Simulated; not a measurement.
## Run report: Cs2Hg3I8, single-point calculation

Cs2Hg3I8 (Cm, 13 atoms in the cell), computed with DFT PBE, scalar-relativistic, plane waves, PAW, no spin polarisation.

The structure derives from an entry of the Crystallography Open Database. Figures and captions count atoms from 1; the log counts them from 0 in places.

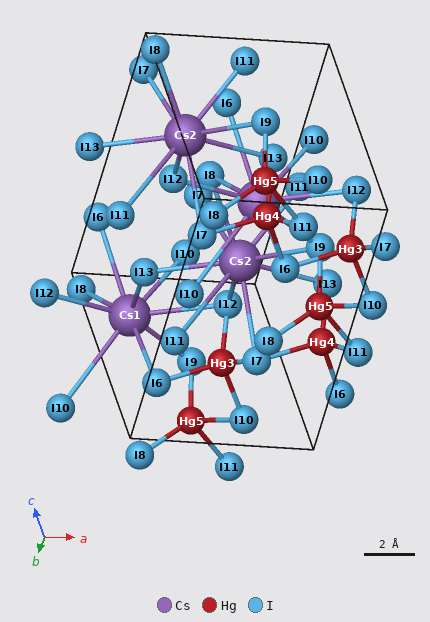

**Figure 1.** The structure as given in the input (ball-and-stick view of the cell 2 times as large as that of the calculation, set on its symmetry axes, seen at an oblique angle; bonded neighbours outside the cell are drawn too; atoms are numbered from 1 in the order of the input).

### Input
```yaml
crystal:
  lattice:
    - [-7.4415, 0.0, 0.0]
    - [-2.3773307877, 0.0, 7.2950043924]
    - [-3.72075, 10.83145, 0.0]
  atoms:
    - { symbol: Cs, position: [0.25418, 0.4293, 0.75124] }
    - { symbol: Cs, position: [0.00542, 0.4293, 0.24876] }
    - { symbol: Hg, position: [0.68094, 0.7919, 0.61132] }
    - { symbol: Hg, position: [0.29226, 0.7919, 0.38868] }
    - { symbol: Hg, position: [0.3733, 0.867, 0.0] }
    - { symbol: I, position: [0.27899, 0.9367, 0.61502] }
    - { symbol: I, position: [0.89401, 0.9367, 0.38498] }
    - { symbol: I, position: [0.0202, 0.1, 0.0] }
    - { symbol: I, position: [0.4933, 0.5029, 0.0] }
    - { symbol: I, position: [0.68295, 0.988, 0.8037] }
    - { symbol: I, position: [0.48665, 0.988, 0.1963] }
    - { symbol: I, position: [0.83121, 0.4295, 0.61018] }
    - { symbol: I, position: [0.44139, 0.4295, 0.38982] }
basis:
  ecutwfc: 420
  fft_grid_basis: typed
kpoints:
  mp_grid: { grid: [4, 4, 4] }
hamiltonian:
  xc: pbe
  pseudopotentials: { kind: paw }
scf:
  occupations: { method: gaussian, width: 0.05 }
  n_extra_bands: 13
output:
  forces: true
  stress: false
  eigenvalues: true
  bader: false
  write_density: false
  volumetric_format: npy
  band_densities:
    - { e_range: [-1.52, -0.91] }
    - { e_range: [0.91, 1.52] }
    - { e_range: [0.89, 2.17] }
    - { e_range: [-3.29, -0.89] }
    - { e_range: [-5.49, -4.77] }
    - { e_range: [-7.16, -6.56] }
  dos:
    e_range: [-30, 8]
    de: 0.02
    method: { smearing: { sigma: 0.03, scheme: gaussian } }
    projected: { site_lists: { Cs: [Cs], Hg: [Hg], I: [I] } }
checkpoint:
  read: start.run
  write: ck
  compress: false
  write_wavefunctions: false
  write_every: 100000
```

Run as:
```bash
dft run input.yaml --threads 4 --pin off --max-ram 8192MiB --backend cpu --events-out ev --progress --plain --runs-dir out
```

### The program's output
```
scf.n_extra_bands = 13 over 107 filled bands (N_el = 214.0): the run solves 120 bands
Engine: dft, aarch64-unknown-linux-gnu
Pseudopotentials: kind: paw
Pseudopotential: Cs, paw, valence charge 9, recommended cutoff 420 eV (normal), Cs.paw
Pseudopotential: Hg, paw, valence charge 20, recommended cutoff 420 eV (normal), Hg.paw
Pseudopotential: I, paw, valence charge 17, recommended cutoff 420 eV (normal), I.paw
Functional definition: PBE
  parameter kappa = 0.804
  parameter beta = 0.06672455060314922
  exchange = pbe_x(kappa = kappa, mu = beta*pi^2/3)
  correlation = pbe_c(beta = beta)
Crystal: 13 atoms, lattice volume = 587.994 Å³
Basis set: ecut = 420 eV, 11497 PW (Γ), exchange–correlation on 100×108×160 points (8 copies of the dense FFT grid, shifted against one another)
Bands: 120, of which v1, the nominal top of the filled ones, is band 107 counted from 1 (106 counted from 0)
Symmetry: 2 space group operations
Space group: Cm (ITA 8), of the structure as read, at distance tolerance 8.4e-5 Å
k-points: 24 of 64 (time reversal used)
Non-local potential: Cs, projectors of the file, l = 0: 3, l = 1: 2, l = 2: 2, l = 3: 2
Non-local potential: Hg, projectors of the file, l = 0: 3, l = 1: 2, l = 2: 2, l = 3: 1
Non-local potential: I, projectors of the file, l = 0: 2, l = 1: 2, l = 2: 2, l = 3: 2
PAW form: soft (Blöchl's): semilocal exchange-correlation on the pseudo side does not see the compensation charge
PAW one-centre angular grid: Cs, 194 points (default); XC on 64 Gauss nodes
PAW one-centre angular grid: Hg, 590 points (default); XC on 64 Gauss nodes
PAW one-centre angular grid: I, 590 points (default); XC on 64 Gauss nodes
Initial density: read from a saved state, or passed on in memory by an earlier SCF of this step, an earlier step, the calling program or the single point that the run made first
Stability of the state it starts from, as read at its close in the unpolarized treatment: not read negative (Ritz values of 1 − χ₀K, real part plus size of imaginary part, from 1.0 to 1.6, by its mixing steps under the symmetry group of the SCF that read it)
Initial wavefunctions: pseudopotential atomic-orbital guess
Functional: x = pbe(κ = 0.804, μ = 0.2195149727645171), c = pbe(β = 0.06672455060314922)
iter 1 solved again at ethr=1.00e-6 eV; its pass at ethr=3.10e-3 eV (dr2=2.15e-3 eV) is discarded
SCF iter   1: F=—  HF=-112894.230374 eV  |F-HF|=—  |Δ(HF+E_count)|=         —  Δρ=1.94e-6  dr2=3.03e-8  ethr=1.00e-6  ⟨swp⟩=3.9  Hψ=20598  notcnv=0
eigensolver tolerance schedule: the retry pair's looser diagonalisation over-reported the residual by 71021.98 of it (diagonalisation noise at an unbounded share of the residual, at the tolerance the schedule requests for it); recorded, not acted on — ethr = c·dr2/N_el stays at c = 1.0e-1
preconditioner: auto → Resta (q_TF=auto, 2.305 Å⁻¹)  ε∞=3.7  [insulator: Δε(μ)=1.834 eV  Ē_g=9.676 eV  σ=0.050 eV  W_gap=1.00  n_scr=122 (ndim 8)  ℏωp=15.8 eV  f_vac=0.171  D(μ)=0.00/eV (n_scr^D=0)  ε∞_Penn≈3.7]
SCF iter   2: F=—  HF=-112894.229954 eV  |F-HF|=—  |Δ(HF+E_count)|=   4.20e-4  Δρ=1.16e-6  dr2=1.39e-8  ethr=1.41e-11  ⟨swp⟩=11.5  Hψ=16395  notcnv=0
SCF iter   3: F=-112894.229954 eV  HF=-112894.229954 eV  |F-HF|=8.08e-9  |Δ(HF+E_count)|=   1.26e-8  Δρ=6.24e-7  dr2=4.81e-9  ethr=6.48e-12  ⟨swp⟩=2.1  Hψ=8303  notcnv=0
SCF 1 converged in 3 iterations: F = -112894.229954 eV  dr2 = 4.81e-9
  greatest PAW one-centre occupation: 1.000 electrons in one spin orbital (limit 2), on the Hg atom at site 4 (counted from 0), in its partial waves of l = 0
NSCF: frozen V_eff on 24 k-points
SCF converged after 3 iterations
Free energy (F): -112894.229954 eV
Harris-Foulkes:  -112894.229954 eV  (|F-HF|=8.08e-9)
Internal energy: -112894.229954 eV  (E = F + TS)
E sigma→0 (E₀):  -112894.229954 eV
Fermi energy:    5.259005 eV
--- Per-component energies (eV) ---
  E_band       = -4984.050697
  E_kinetic    = 3605.776624
  E_local      = -32714.018260  (includes V_loc(G=0)·N_el)
  E_nonlocal   = -446.517248
  E_hartree    = 15666.151034
  E_xc         = -2033.049913
  E_vxc        = -2066.489938  (∫ρ·V_xc dr)
  E_paw        = -78496.181696  (= ΣΔE_a)
  E_vpaw       = -4695.107700  (= ΣTr[D̂ρ^β])
  E_aug_tail   = 0.002726  (compensation charges beyond the density's cutoff)
  E_ewald      = -18476.393220
  E_smearing   = -0.000000  (= −TS)
  E_closure    = -0.000000  (closes the sum)
  Σ components = -112894.229954   (vs F -112894.229954, Δ=0.00e0)
--- Forces (eV/Å), atoms counted from 1 ---
  atom   1  Cs     0.00475388    -0.01239187     0.00201802
  atom   2  Cs     0.00475388     0.01239187     0.00201802
  atom   3  Hg    -0.00986411     0.01485526     0.38577120
  atom   4  Hg    -0.00986411    -0.01485526     0.38577120
  atom   5  Hg    -0.17871382     0.00000000     0.25543735
  atom   6  I      0.17613703     0.20821310     0.17261553
  atom   7  I      0.17613703    -0.20821310     0.17261553
  atom   8  I      0.31442732     0.00000000     0.39529630
  atom   9  I      0.06290020    -0.00000000    -0.67078854
  atom  10  I     -0.21224195     0.08632274     0.13384885
  atom  11  I     -0.21224195    -0.08632274     0.13384885
  atom  12  I     -0.05808840    -0.00489912    -0.68422556
  atom  13  I     -0.05808840     0.00489912    -0.68422556
  max |Σ_I F_I| component: 6.56e-6 eV/Å
--- Band table (eV; the first three rows and the last of 24) ---
  k-point 0: bands = ["-109.5544", "-109.5544", "-109.4354", "-58.0557", "-58.0557", "-58.0175", "-58.0174", "-58.0143", "-58.0143", "-57.9566", "-57.8874", "-57.8821", "-39.7588", "-39.7587", "-39.7562", "-39.7560", "-39.6733", "-39.6733", "-39.6371", "-39.6371", "-39.6204", "-39.6204", "-39.6073", "-39.6072", "-39.5986", "-39.5985", "-39.5221", "-39.5220", "-39.4714", "-39.4714", "-39.4586", "-39.4586", "-39.4332", "-39.4332", "-39.3792", "-39.3742", "-39.3742", "-39.3690", "-39.3689", "-39.3422", "-39.3233", "-39.3138", "-39.2849", "-39.2819", "-39.2104", "-39.2104", "-39.2101", "-39.2099", "-39.1603", "-39.1594", "-39.1271", "-39.1263", "-16.1547", "-16.1527", "-7.6292", "-7.3567", "-7.2973", "-7.2158", "-7.0987", "-7.0364", "-6.9962", "-6.8699", "-3.0283", "-3.0247", "-3.0036", "-2.9964", "-2.9833", "-2.9811", "-1.8654", "-1.8167", "-1.7809", "-1.7424", "-1.7267", "-1.6509", "-1.6182", "-1.6121", "-1.5887", "-1.5342", "-1.4882", "-1.4716", "-1.4333", "-1.4175", "-1.3323", "-0.1663", "0.1334", "0.2443", "2.1247", "2.1730", "2.3482", "2.4530", "2.5926", "2.7063", "2.8493", "2.8996", "3.0572", "3.2184", "3.2620", "3.3530", "3.5328", "3.6205", "3.7682", "3.8703", "3.9529", "3.9771", "4.0975", "4.3100", "4.3418", "6.1762", "7.0455", "7.2867", "8.5975", "8.8695", "9.3328", "9.4908", "9.6916", "9.9397", "10.1187", "10.1253", "10.2741", "10.3191"]
  k-point 1: bands = ["-109.5544", "-109.5544", "-109.4354", "-58.0557", "-58.0557", "-58.0175", "-58.0174", "-58.0143", "-58.0143", "-57.9566", "-57.8874", "-57.8821", "-39.7588", "-39.7587", "-39.7562", "-39.7560", "-39.6733", "-39.6733", "-39.6371", "-39.6371", "-39.6204", "-39.6204", "-39.6073", "-39.6072", "-39.5986", "-39.5985", "-39.5221", "-39.5220", "-39.4714", "-39.4714", "-39.4586", "-39.4586", "-39.4332", "-39.4332", "-39.3792", "-39.3742", "-39.3742", "-39.3690", "-39.3689", "-39.3422", "-39.3233", "-39.3138", "-39.2849", "-39.2819", "-39.2104", "-39.2104", "-39.2101", "-39.2099", "-39.1603", "-39.1594", "-39.1271", "-39.1263", "-16.1545", "-16.1529", "-7.6161", "-7.4011", "-7.2933", "-7.1851", "-7.0903", "-7.0400", "-7.0049", "-6.8691", "-3.0289", "-3.0251", "-3.0069", "-2.9992", "-2.9890", "-2.9694", "-1.8663", "-1.8420", "-1.7483", "-1.7412", "-1.7255", "-1.6558", "-1.6217", "-1.6152", "-1.5825", "-1.5493", "-1.5005", "-1.4682", "-1.4391", "-1.3830", "-1.3309", "-0.1833", "0.1563", "0.2323", "2.0433", "2.1899", "2.2533", "2.4773", "2.5793", "2.7921", "2.9234", "2.9554", "3.0870", "3.1658", "3.2162", "3.4740", "3.5226", "3.7036", "3.7688", "3.8396", "3.9575", "3.9928", "4.0813", "4.1371", "4.2891", "6.3374", "6.9112", "7.3230", "8.6904", "8.7202", "9.4195", "9.4969", "9.6023", "9.7978", "10.0117", "10.1933", "10.2372", "10.4558"]
  k-point 2: bands = ["-109.5544", "-109.5544", "-109.4354", "-58.0557", "-58.0557", "-58.0175", "-58.0174", "-58.0143", "-58.0143", "-57.9566", "-57.8874", "-57.8821", "-39.7588", "-39.7587", "-39.7562", "-39.7560", "-39.6733", "-39.6733", "-39.6371", "-39.6371", "-39.6204", "-39.6204", "-39.6073", "-39.6072", "-39.5986", "-39.5985", "-39.5221", "-39.5220", "-39.4714", "-39.4714", "-39.4586", "-39.4586", "-39.4332", "-39.4332", "-39.3792", "-39.3742", "-39.3742", "-39.3690", "-39.3689", "-39.3422", "-39.3233", "-39.3138", "-39.2849", "-39.2819", "-39.2104", "-39.2104", "-39.2101", "-39.2099", "-39.1603", "-39.1595", "-39.1271", "-39.1263", "-16.1542", "-16.1532", "-7.5992", "-7.4388", "-7.2927", "-7.1622", "-7.0724", "-7.0512", "-7.0146", "-6.8683", "-3.0284", "-3.0275", "-3.0111", "-2.9963", "-2.9930", "-2.9636", "-1.8669", "-1.8567", "-1.7436", "-1.7260", "-1.7139", "-1.6687", "-1.6299", "-1.6161", "-1.5753", "-1.5581", "-1.5097", "-1.4556", "-1.4541", "-1.3521", "-1.3334", "-0.1992", "0.1895", "0.2091", "2.0049", "2.1038", "2.3037", "2.3593", "2.7095", "2.8529", "2.9306", "2.9490", "3.0578", "3.2825", "3.3267", "3.4953", "3.5491", "3.5636", "3.7524", "3.8576", "3.9256", "3.9943", "4.0601", "4.1553", "4.1765", "6.5011", "6.7815", "7.3325", "8.6103", "8.8062", "9.3641", "9.5097", "9.5776", "9.6968", "10.0701", "10.1745", "10.1903", "10.4001"]
  k-point 23: bands = ["-109.5544", "-109.5544", "-109.4354", "-58.0557", "-58.0557", "-58.0175", "-58.0175", "-58.0143", "-58.0143", "-57.9566", "-57.8874", "-57.8821", "-39.7587", "-39.7587", "-39.7561", "-39.7561", "-39.6733", "-39.6733", "-39.6371", "-39.6371", "-39.6204", "-39.6204", "-39.6073", "-39.6072", "-39.5986", "-39.5985", "-39.5221", "-39.5220", "-39.4714", "-39.4714", "-39.4586", "-39.4586", "-39.4332", "-39.4332", "-39.3792", "-39.3742", "-39.3742", "-39.3690", "-39.3690", "-39.3422", "-39.3233", "-39.3138", "-39.2849", "-39.2819", "-39.2104", "-39.2104", "-39.2100", "-39.2100", "-39.1603", "-39.1594", "-39.1271", "-39.1263", "-16.1543", "-16.1528", "-7.4543", "-7.4433", "-7.2883", "-7.1927", "-7.1359", "-7.0842", "-7.0678", "-6.8790", "-3.0293", "-3.0057", "-2.9976", "-2.9940", "-2.9541", "-2.9498", "-1.8395", "-1.8329", "-1.7565", "-1.7453", "-1.7303", "-1.6619", "-1.6593", "-1.6125", "-1.6091", "-1.5746", "-1.5232", "-1.5168", "-1.4732", "-1.3781", "-1.3395", "-0.0637", "0.0895", "0.3887", "1.9994", "2.1574", "2.5114", "2.5963", "2.7706", "2.8514", "2.9120", "2.9767", "3.1079", "3.1571", "3.4074", "3.4377", "3.5698", "3.6895", "3.6948", "3.7917", "3.8428", "3.9022", "3.9516", "4.0031", "4.0614", "6.4743", "6.8643", "7.2163", "8.7822", "8.8823", "9.2154", "9.4455", "9.6161", "9.6954", "9.7795", "9.9870", "10.0163", "10.1089"]
--- Band densities, each state counted as filled ---
  window                                       electrons  max residual (eV)  cut levels
  e_range: [-1.52, -0.91]                      11.156250             2.3e-6           0
  e_range: [0.91, 1.52]                         1.062500             2.0e-4           0
  e_range: [0.89, 2.17]                         6.000000             2.7e-6           0
  e_range: [-3.29, -0.89]                      42.000000             2.3e-6           0
  e_range: [-5.49, -4.77]                       6.000000             1.0e-6           0
  e_range: [-7.16, -6.56]                      30.000000             1.2e-6           0
```

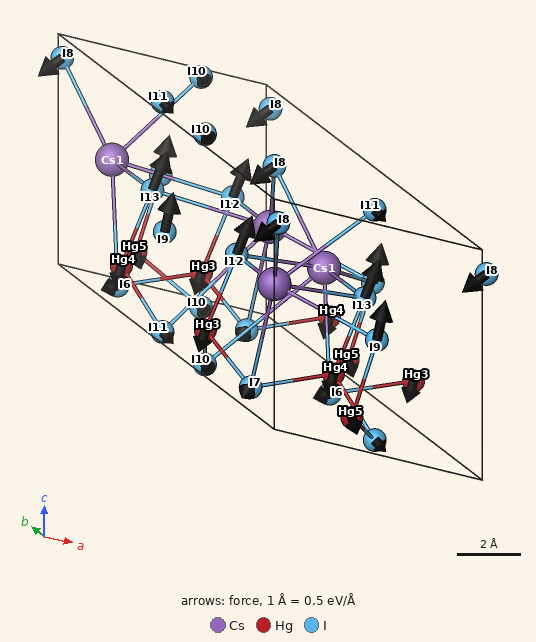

**Figure 2.** Forces on the atoms as black arrows (ball-and-stick view of the cell 2 times as large as that of the calculation, set on its symmetry axes, seen slightly off an axis; atoms are numbered from 1 in the order of the input); the smallest are left out. The largest act on I12, I13 (0.69 eV/Å); I9 (0.67 eV/Å); I8 (0.51 eV/Å); Hg3, Hg4 (0.39 eV/Å), among others. The geometry is not a stationary point of this energy.

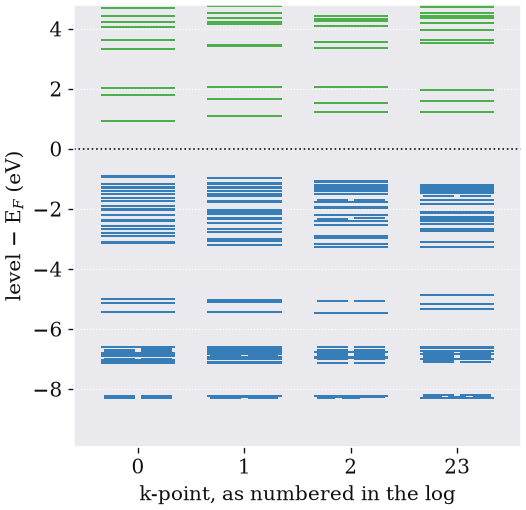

**Figure 3.** Kohn–Sham levels near the Fermi level (dotted) at the few k-points that the log prints; levels within 0.02 eV of each other stand side by side. Among these points the highest filled and lowest empty levels are 1.83 eV apart, which is the gap on the mesh.

### Results in brief

| quantity | value |
| --- | --- |
| outcome | converged |
| space group (tolerance 0.01 Å) | Cm (8) |
| electrons treated | 214 |
| free energy | −112894.2300 eV |
| Fermi energy | 5.259 eV |
| gap on the k-point mesh | 1.83 eV |
| largest force (length of the vector) | 0.687 eV/Å |
| hardware | 4 threads of Arm Neoverse N1, 98 GiB of memory available, shared host |
| wall time | 3.8 min (CPU time 15 min) |
| peak memory | 2.9 GiB |

### Notes

Spin–orbit coupling is left out, which matters for Hg.
